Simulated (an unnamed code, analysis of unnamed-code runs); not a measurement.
## Formation energy and levels of the vacancy V_Cl in SrCl2 (Fm-3m)

Aim: at which Fermi levels does V_Cl in SrCl2 (Fm-3m) change its charge? The model is a cell of 48 host atoms with 1 Cl taken out.

Calculated with the unnamed code; place-levels on LDA runs: charge-transition levels and formation energies with image-charge correction and potential alignment at the atomic sites.

**1. Set-up**

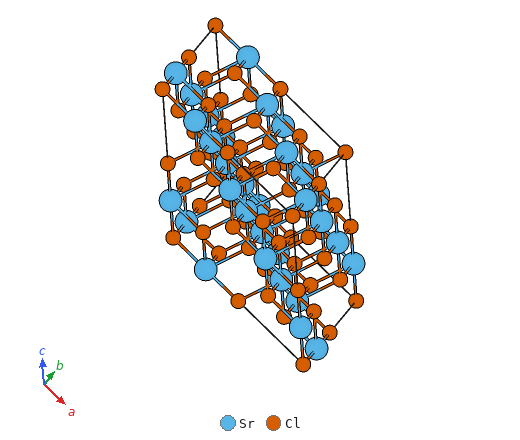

Start, viewed slightly off an axis; strontium blue, chlorine orange. Some periodic images of atoms are drawn too.

The cell holds 47 atoms: 16 Sr and 31 Cl. Its edges and angles: a = 11.781 Å, b = 11.781 Å, c = 11.781 Å, α = 109.5°, β = 109.5°, γ = 109.5°. It derives from SrCl2 (space group Fm-3m). Nearest the centre at fractional (0.500, 0.500, 0.250): Sr7 at 2.95 Å, Sr10 at 2.95 Å, Sr16 at 2.95 Å, Sr11 at 2.95 Å, Cl41 at 3.40 Å, Cl43 at 3.40 Å, Cl37 at 3.40 Å, Cl38 at 3.40 Å.

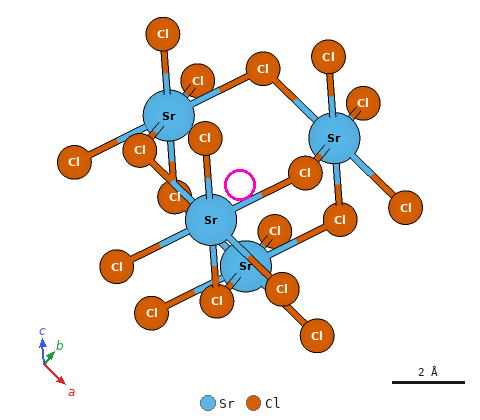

The atoms within 5 Å of the centre. A ring marks the centre wherever it is empty.

Screening for the image-charge correction: ε∞ = 3.02, ε0 = 7.80, from a response run on this crystal (DFPT, PBEsol) at that run's own cell.

The cell's shortest repeat is 11.8 Å.

**2. The runs of each charge state**

Levels follow from differences of total energies between charge states, each relaxed by itself.

Each atom starts 0.05 Å or so off its site in a random direction: a symmetric start keeps its symmetry, and would miss off-centre moves and Jahn–Teller distortions. Forces are taken at the zone centre alone. The cell holds 1 electron fewer than the neutral one, with a uniform background that keeps it neutral on the whole.

The sampling was tested on the host first: at the k-points planned (1x1x1 Gamma-centred) its energy lies 0.007 eV an atom from the dense-mesh value, under the bound of 0.02 eV set for this test; that bounds the host's error, not the defect's.

One of the inputs; charge, spin and start change from state to state.

qp1.relax_smeared/input.yaml

```yaml
crystal:
  lattice:
    - [-6.80191776, 6.80191776, 6.80191776]
    - [6.80191776, -6.80191776, 6.80191776]
    - [6.80191776, 6.80191776, -6.80191776]
  atoms:
    - { symbol: Sr, position: [0.0, 0.0, 0.0] }
    - { symbol: Sr, position: [0.0, 0.25, 0.75] }
    - { symbol: Sr, position: [0.0, 0.5, 0.5] }
[... 4 atom lines left out ...]
    - { symbol: Sr, position: [0.25, 0.75, 0.0] }
[... 2 atom lines left out ...]
    - { symbol: Sr, position: [0.5, 0.5, 0.0] }
    - { symbol: Sr, position: [0.5, 0.75, 0.75] }
[... 4 atom lines left out ...]
    - { symbol: Cl, position: [0.0, 0.0, 0.25] }
[... 1 atom line left out ...]
    - { symbol: Cl, position: [0.0, 0.5, 0.75] }
[... 1 atom line left out ...]
    - { symbol: Cl, position: [0.25, 0.0, 0.0] }
    - { symbol: Cl, position: [0.25, 0.25, 0.75] }
    - { symbol: Cl, position: [0.25, 0.5, 0.5] }
    - { symbol: Cl, position: [0.25, 0.75, 0.25] }
    - { symbol: Cl, position: [0.5, 0.0, 0.75] }
[... 1 atom line left out ...]
    - { symbol: Cl, position: [0.5, 0.5, 0.25] }
    - { symbol: Cl, position: [0.5, 0.75, 0.0] }
[... 1 atom line left out ...]
    - { symbol: Cl, position: [0.75, 0.25, 0.25] }
[... 1 atom line left out ...]
    - { symbol: Cl, position: [0.75, 0.75, 0.75] }
[... 5 atom lines left out ...]
    - { symbol: Cl, position: [0.25, 0.25, 0.25] }
    - { symbol: Cl, position: [0.25, 0.5, 0.0] }
[... 2 atom lines left out ...]
    - { symbol: Cl, position: [0.5, 0.25, 0.0] }
[... 1 atom line left out ...]
    - { symbol: Cl, position: [0.5, 0.75, 0.5] }
[... 2 atom lines left out ...]
    - { symbol: Cl, position: [0.75, 0.5, 0.5] }
    - { symbol: Cl, position: [0.75, 0.75, 0.25] }
  supercell: [1, 1, 1]
  defects: [{ vacancy: 26 }]
total_charge: 1
basis:
  ecutwfc: 420
  xc_grid: 2
hamiltonian:
  xc: lda
kpoints:
  mp_grid: { grid: [1, 1, 1] }
scf:
  occupations: { method: fermi_dirac, width: 0.01 }
  max_iter: 100
output:
  forces: true
  charged_corrections: { epsilon: 3.02, static_epsilon: 7.8 }
relax:
  f_tol: 0.01
  max_steps: 80
  random_displacement: { amplitude: 0.05, seed: 7 }
checkpoint:
  write: "../qp1.relax_smeared.run"
  compress: false
  write_wavefunctions: true
  write_every: 100000
```

Started as:

```bash
> dft run input.yaml --threads 4 --pin off --max-ram 7536MiB --backend cpu --events-out ev --progress --plain --runs-dir out
```

The run of this state that the levels use, under LDA:

qp1.point/input.yaml

```yaml
crystal:
  checkpoint: "../qp1.relax_smeared.run"
  host: checkpoint
total_charge: 1
basis:
  ecutwfc: 420
  xc_grid: 2
hamiltonian:
  xc: lda
kpoints:
  mp_grid: { grid: [1, 1, 1] }
scf:
  occupations: { method: fermi_dirac, width: 0.01 }
  max_iter: 100
output:
  forces: true
  eigenvalues: true
  charged_corrections:
    epsilon: 3.02
    static_epsilon: 7.8
    defect_position: [0.5, 0.5, 0.25]
  eigenstates: { localisation: true }
  populations: true
  band_densities: [{ bands: [v1, v1] }, { bands: [c1, c1] }]
  write_density: true
  write_potential: true
  volumetric_format: npy
checkpoint:
  write: "../qp1.point.run"
  compress: false
  write_wavefunctions: false
  write_every: 100000
```

Relaxations under LDA at the zone centre alone; times on 4 threads of Intel Xeon Platinum 8488C (Sapphire Rapids), shared host:

| charge | moment (μB) | occupations | outcome | steps | largest displacement against the far atoms (Å) | time |
| --- | --- | --- | --- | --- | --- | --- |
| +1 | 0 | fermi-dirac | converged | 5 | 0.27 | 29 s |
| 0 | 1 | fermi-dirac | converged | 4 | 0.07 | 42 s |

Single points under LDA at the zone centre alone; times on 4 threads of Intel Xeon Platinum 8488C (Sapphire Rapids), shared host:

```csv
charge,moment (μB),occupations,outcome,time
+1,0,fermi-dirac,converged,17 s
0,1,fermi-dirac,converged,42 s
```

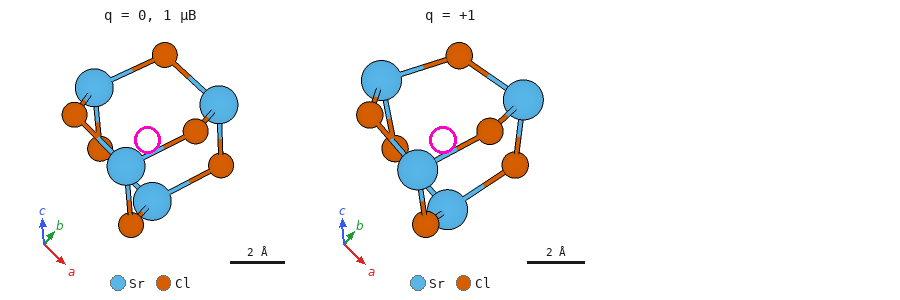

The structures near the centre after relaxation with LDA, by charge. A ring marks the centre wherever it is empty.

Distances (Å) from the ideal centre to the nearest atoms after relaxation with LDA:

```
charge  moment (μB)       1.       2.       3.       4.       5.       6.
     0            1  Sr 2.97  Sr 2.97  Sr 2.98  Sr 2.98  Cl 3.33  Cl 3.33
    +1            0  Cl 3.13  Cl 3.13  Cl 3.13  Cl 3.14  Cl 3.14  Cl 3.14
```

**3. Levels against the band edges, LDA**

A charged cell interacts with its images and the background, and its potential has another zero than the host's. place-levels removes the first by a point-charge model, screened by the static dielectric constant since the ions have relaxed around the charge, and the second by comparing potentials at atoms far from the defect.

The host is a run of the defect-free crystal in the same cutoffs, grids and k-points, so that basis and sampling errors cancel in part in the differences. Its band edges come from a run of the primitive cell that searches the zone for them. Chemical potentials are energies per atom of Cl (Cl2 molecule), run with the same functional and cutoff.

levels.point.yaml

```yaml
host:
  run: host.point.run
  levels_from: { run: edges.point.run }
states: [qp1.point.run, q0_M1.point.run]
geometry_from:
  qp1.point.run: qp1.relax_smeared.run
  q0_M1.point.run: q0_M1.relax_smeared.run
chemical_potentials:
  Cl:
    energy: -1043.763907
    dataset: "<sha256 of the dataset>"
epsilon: 3.02
static_epsilon: 7.8
vertical:
  - { from: qp1.point.run, to: qp1.point_neutral.run }
```

Started as:

```bash
> dft place-levels levels.point.yaml -- --threads 4 --pin off --max-ram 7536MiB
```

Numbers of over 12 decimals in the logs are rounded to 6 here.

The program printed:

```text
[... repeated set-up lines and file paths are left out, and long positions are rounded to six places ...]
(+1/0) 4.306 eV above the valence edge, 0.795 eV under the conduction edge
formation energy of charge +1: +0.354 eV with the Fermi level at the valence edge
formation energy of charge 0: +4.661 eV with the Fermi level at the valence edge
vertical +1 to 0: no energy, since no alignment is typed
  the change from vertical[0].from (qp1.point.run) to vertical[0].to (qp1.point_neutral.run): by its potential at epsilon 3.02 it stands at 0.499 0.500 0.250, with an rms radius of about 4.0 Å (2.3 2.3 2.3 Å across the planes of the cell's vectors); [...]
  edges by lda of host.levels_from (edges.point.run), its mesh sampled to repeats of 33.67 Å (the valence edge -0.009 eV and the conduction edge -0.003 eV from those of the host's own run), gap 5.102 eV; the host is sampled to repeats of 11.78 Å
  the defect's cells are sampled to repeats of 11.78 Å, like sampling
  charge +1: -87600.6873 eV with its correction of +0.028 eV, at epsilon 7.8, aligned at sites: -0.2191 eV, mean over 13 atomic sites at or beyond 5.89 Å from the defect at [0.5000, 0.5000, 0.2500], with +0.000000 for the charge's moments and without [...]
  charge 0: +0.000 eV for its dipole among its images, +0.000 omitted
  of states[0] (qp1.point.run): it parts from the run at its places by a charge that spreads by about 2.3 Å along one vector (1.7 Å or more is wide), by its potential at epsilon 3.02, taken for that of held ions (one typed too small widens it), where the cell [...]
  of states[1] (q0_M1.point.run): its only k-point is the zone centre, where a defect's energies can be off by tenths of an eV or more: see "From the zone centre to a mesh" in the quickstart; [...]
  of vertical[0].from (qp1.point.run): its only k-point is the zone centre, where a defect's energies can be off by tenths of an eV or more: see "From the zone centre to a mesh" in the quickstart; [...]
  of vertical[0].to (qp1.point_neutral.run): its only k-point is the zone centre, where a defect's energies can be off by tenths of an eV or more: see "From the zone centre to a mesh" in the quickstart
```

The job ended after 0.33 s (4 threads of Intel Xeon Platinum 8488C (Sapphire Rapids), shared host).

Levels between the charges placed, in eV above the valence top:

|  | gap (eV) | (+1/0) |
| --- | --- | --- |
| LDA | 5.10 | 4.31 |

Corrections by state:

| charge | moment (μB) | image terms and alignment (eV) | band filling (eV) | ε used | over the lowest of its charge, as the program ranks them, band filling apart (eV) |
| --- | --- | --- | --- | --- | --- |
| +1 | 0.0 | 0.028 | - | 7.80 | 0.000 |
| 0 | 1.0 | 0.000 | - | - | 0.000 |

The charged structures listed were also run neutral, and place-levels reads from each pair, by the potential or the spins, how wide the charge is by which they differ; that can be the carrier of either run.

```
charge  rms radius (Å)  spread where it is widest against the cell (Å)  wide from (Å)  reading
    +1             4.0                                            2.31           1.67     wide
```

The neutral runs of these pairs need not share the spin of the lowest neutral state, and very wide values only mean spread over the cell.

From the program's caveats on the states, each cut to its opening words:

- charge +1: it parts from the run at its places by a charge that spreads by about 2.3 Å along one vector (1.7 Å or more is wide), by its potential at epsilon 3.02, taken [...]
- charge +1, 0 (1 μB): its only k-point is the zone centre, where a defect's energies can be off by tenths of an eV or more
- charge +1: its alignment with the host at atomic sites is doubtful: the mean over the far sites moves by -0.2805 eV from their farther parts to their nearer, more than [...]
- charge 0 (1 μB): its alignment with the host at atomic sites is doubtful: the mean over the far sites moves by -0.0560 eV from their farther parts to their nearer, more than [...]

The host's formation energy from the elements is -2.749 eV per atom; it sets how far the chemical potentials can move.

Limit set by the element alone; other compounds of these elements are not counted. Chemical potentials from the elements' reference states: Cl 0.00 eV, Sr -8.25 eV. Formation energy by charge state (Cl-rich; gap 5.10 eV):

```
charge  at valence top (eV)  at conduction bottom (eV)  correction included (eV)
    +1                 0.35                       5.46                      0.03
     0                 4.66                       4.66                      0.00
```

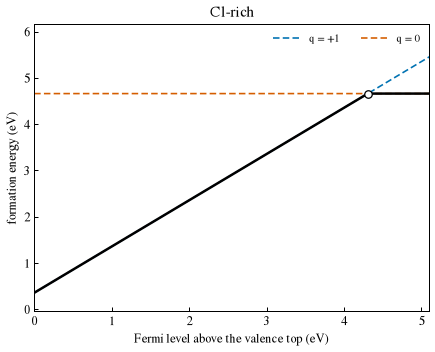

Formation energy against Fermi level; the thick line follows the lowest charge state and circles mark the transition levels.

Limit set by the element alone; other compounds of these elements are not counted. Chemical potentials from the elements' reference states: Sr 0.00 eV, Cl -4.12 eV. Formation energy by charge state (Sr-rich; gap 5.10 eV):

```csv
charge,at valence top (eV),at conduction bottom (eV),correction included (eV)
+1,-3.77,1.33,0.03
0,0.54,0.54,0.00
```

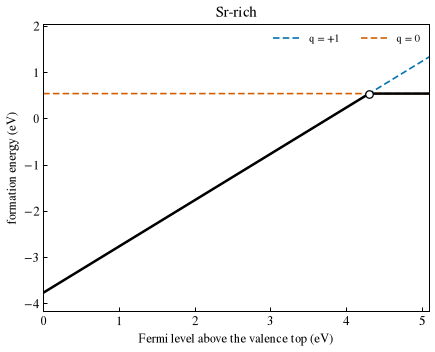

Formation energy against Fermi level; the thick line follows the lowest charge state and circles mark the transition levels.

**4. Summary of results**

| Item | Value |
| --- | --- |
| gap of the host | 5.10 eV (LDA) |
| level (plus 1/0) | 4.31 eV above the valence top |
| lowest of the charges placed, just above the valence top (0.02 eV) | +1 |
| lowest of the charges placed, just below the conduction bottom (0.02 eV) | 0 |
| lowest formation energy at mid-gap of the charges run, Cl-rich | 2.90 eV |
| lowest formation energy at mid-gap of the charges run, Sr-rich | -1.22 eV |

What this shows: Of the charges placed (0 and +1), the lowest changes at 4.31 eV (+1/0) above the valence top, in a gap of 5.10 eV. Charges above +1 and below 0 were not placed, so these runs say nothing of levels that involve them. States placed: +1 at 0 μB; 0 at 1 μB. Other spin states or structures, where not listed, weren't placed. The program doubts the alignment of potentials for at least one state, a sign that the cell is small. What this leaves open: sampling at the zone centre alone can move energies of charged and open-shell states by tenths of an eV or more in cells of this size; LDA makes the gap too small and tends to spread out bound carriers; where a gas molecule sets a chemical potential or the host's formation energy, its binding is uncorrected.

[Logs are printed without paths, hosts, clocks, repeated set-up lines and the standing remarks that a program may print on its own settings, such as how far it seeks lower states.]

[Hosts, paths, dates, database ids (printed as entryN), source tags and the programs' standing remarks are cut or masked in the printed files.]

[Where a table of states has a column of steps, it counts the stored structures, which are thinned; the runs took as many ionic steps or more.]

[A defect's name tells the site on which it was built; relaxed atoms can leave that site.]

[For some hosts the program warned that the k-mesh of the response run may be too coarse for force constants and the static dielectric constant; such warnings are not shown here.]
